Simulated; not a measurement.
**Geometry relaxation of HCl**

- system: HCl
- method: RKS PBE0-D4/def2-TZVP

Figures and captions count atoms from 1; the log counts them from 0 in places.

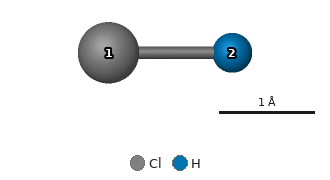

*The input geometry (ball-and-stick view, seen on its broad side; atoms are numbered from 1 in the order of the input).*

Bond lengths as drawn: Cl–H 1.31 Å.

**The input**
```yaml
crystal:
  periodic: [false, false, false]
  atoms:
    - {symbol: Cl, position_ang: [1.524720, -2.455305, -1.046074]}
    - {symbol: H, position_ang: [1.162113, -2.220209, 0.186380]}
basis:
  gaussian: {orbitals: def2-TZVP}
hamiltonian: {xc: pbe0, dispersion: d4}
relax: {f_tol: 0.005, max_steps: 200}
```

Command:
```bash
dft run in.yaml --threads 4 --pin off --events-out ev --progress --plain --max-ram 9574MiB
```

**What the program printed**
```
Functional definition: PBE0
  name "PBE0"
  cite "Adamo & Barone, J. Chem. Phys. 110, 6158 (1999) doi:10.1063/1.478522"
  cite "Perdew, Burke & Ernzerhof, Phys. Rev. Lett. 77, 3865 (1996) doi:10.1103/PhysRevLett.77.3865"
  parent pbe
  parameter a = 0.25
  parameter kappa = 0.804
  parameter beta = 0.06672455060314922
  exchange = (1 - a)*pbe_x(kappa = kappa, mu = beta*pi^2/3) + a*exact_x
  correlation = pbe_c(beta = beta)
312 factors; their error is unknown
mean field evaluation 1: about -12535.0447 eV, gradient 9.4e0 eV
mean field evaluation 2: about -12535.1197 eV, gradient 8.9e0 eV
mean field evaluation 4: about -12535.2664 eV, gradient 2.3e-1 eV
mean field evaluation 8: about -12535.3051 eV, gradient 6.2e-4 eV
mean field -12535.30507281 eV, -460.6639646908 hartree, gradient 4.3e-5 eV, S^2 0.000000; 0 other end points of the search recorded, 0 dependent functions left out
the calculation of the forces begins
reference -12535.30508830 eV, -460.6639652601 hartree; 9, 9 occupied and 34, 34 virtual orbitals, 312 factors
relax step   1: F+E_penalty+E_count = -12535.30967170 eV  Δ(F+E_penalty+E_count) = +0.000e0 eV  max|allowed force component| = 7.707e-1 eV/Å  Δτ_max = 0.0000 Å  (20 SCF iters, accepted)
these checks for a lower state are left out or cut short: starts, cluster_reference, orbital_swaps, neighbouring_geometries, increment
312 factors; their error is unknown
mean field evaluation 16: about -12535.3147 eV, gradient 9.1e-6 eV
mean field -12535.31465235 eV, -460.6643167325 hartree, gradient 9.4e-6 eV, S^2 0.000000; 0 other end points of the search recorded, 0 dependent functions left out
the calculation of the forces begins
reference -12535.31466775 eV, -460.6643172984 hartree; 9, 9 occupied and 34, 34 virtual orbitals, 312 factors
relax step   2: F+E_penalty+E_count = -12535.31923862 eV  Δ(F+E_penalty+E_count) = -9.567e-3 eV  max|allowed force component| = 3.158e-1 eV/Å  Δτ_max = 0.0083 Å  (24 SCF iters, accepted)
these checks for a lower state are left out or cut short: starts, cluster_reference, orbital_swaps, neighbouring_geometries, increment
312 factors; their error is unknown
mean field -12535.31645514 eV, -460.6643829836 hartree, gradient 1.0e-5 eV, S^2 0.000000; 0 other end points of the search recorded, 0 dependent functions left out
the calculation of the forces begins
reference -12535.31647048 eV, -460.6643835475 hartree; 9, 9 occupied and 34, 34 virtual orbitals, 312 factors
relax step   3: F+E_penalty+E_count = -12535.32103267 eV  Δ(F+E_penalty+E_count) = -1.794e-3 eV  max|allowed force component| = 1.451e-2 eV/Å  Δτ_max = 0.0056 Å  (25 SCF iters, accepted)
these checks for a lower state are left out or cut short: starts, cluster_reference, orbital_swaps, neighbouring_geometries, increment
312 factors; their error is unknown
mean field evaluation 32: about -12535.3165 eV, gradient 3.5e-5 eV
mean field -12535.31645825 eV, -460.6643830980 hartree, gradient 3.5e-5 eV, S^2 0.000000; 0 other end points of the search recorded, 0 dependent functions left out
the calculation of the forces begins
reference -12535.31647359 eV, -460.6643836619 hartree; 9, 9 occupied and 34, 34 virtual orbitals, 312 factors
relax step   4: F+E_penalty+E_count = -12535.32103622 eV  Δ(F+E_penalty+E_count) = -3.550e-6 eV  max|allowed force component| = 2.345e-3 eV/Å  Δτ_max = 0.0003 Å  (17 SCF iters, accepted)
```

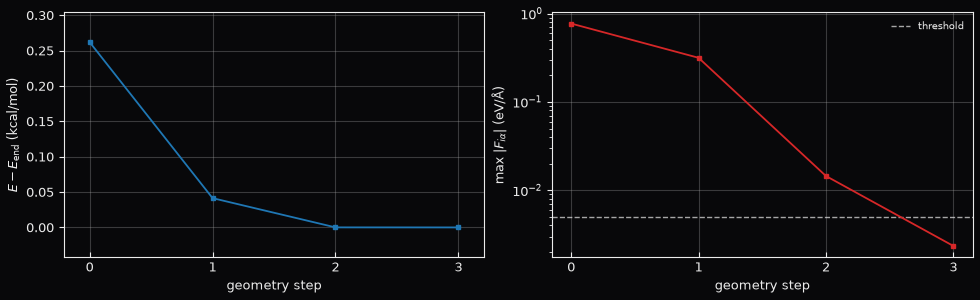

*Progress of the relaxation, step by step (the first geometry is step 0 here and step 1 in the log).*

After 3 geometry steps the energy has fallen by 0.26 kcal/mol. The largest force component goes from 0.77 to 0.0023 eV/Å. The largest moves after the best rigid fit, 0.014 Å, are those of Cl1 and H2. By element the largest moves are Cl 0.014 Å, H 0.014 Å. Distances before and after: Cl1–H2 1.306 → 1.279 Å. (Atoms are counted from 1 in the order of the input.)

```
312 factors; their error is unknown
mean field -12535.31645825 eV, -460.6643830980 hartree, gradient 3.5e-5 eV, S^2 0.000000; 1 other end points of the search recorded, 0 dependent functions left out
the calculation of the forces begins
reference -12535.31647359 eV, -460.6643836619 hartree; 9, 9 occupied and 34, 34 virtual orbitals, 312 factors
Total energy: -12535.32105156 eV, -460.6645518992 hartree
Atom 0 at     1.520961    -2.452868    -1.033298 Å, force    -0.000690     0.000447     0.002345 eV/Å
Atom 1 at     1.165872    -2.222646     0.173604 Å, force     0.000690    -0.000447    -0.002345 eV/Å
Dipole moment:    -0.072917     0.047276     0.247836 e Å
```

**Trajectory as extended XYZ (Å, eV, eV/Å), 4 frames, from step=1 to step=4**
```
2
Properties=species:S:1:pos:R:3:forces:R:3 step=1 energy=-12535.30967
Cl    1.5247   -2.4553   -1.0461   -0.2268   0.1470   0.7707
H     1.1621   -2.2202    0.1864    0.2268  -0.1470  -0.7707
2
Properties=species:S:1:pos:R:3:forces:R:3 step=2 energy=-12535.31924
Cl    1.5224   -2.4538   -1.0383   -0.0929   0.0602   0.3158
H     1.1644   -2.2217    0.1786    0.0929  -0.0602  -0.3158
2
Properties=species:S:1:pos:R:3:forces:R:3 step=3 energy=-12535.32103
Cl    1.5209   -2.4528   -1.0330    0.0043  -0.0028  -0.0145
H     1.1659   -2.2227    0.1733   -0.0043   0.0028   0.0145
2
Properties=species:S:1:pos:R:3:forces:R:3 step=4 energy=-12535.32104
Cl    1.5210   -2.4529   -1.0333   -0.0007   0.0004   0.0023
H     1.1659   -2.2226    0.1736    0.0007  -0.0004  -0.0023
```

**Summary**

```csv
quantity,value
outcome,converged
total energy,−12535.3211 eV
mean-field energy,−12535.3165 eV
dispersion energy,−0.0046 eV
SCF solution under orbital rotations,stable
largest force (length of the vector) at the end,0.002 eV/Å
dipole moment,1.26 D
hardware,"4 threads of Arm Neoverse V2, 23 GiB of memory available, shared host"
wall time,0.6 s (CPU time 1.5 s)
peak memory,0.55 GiB
```
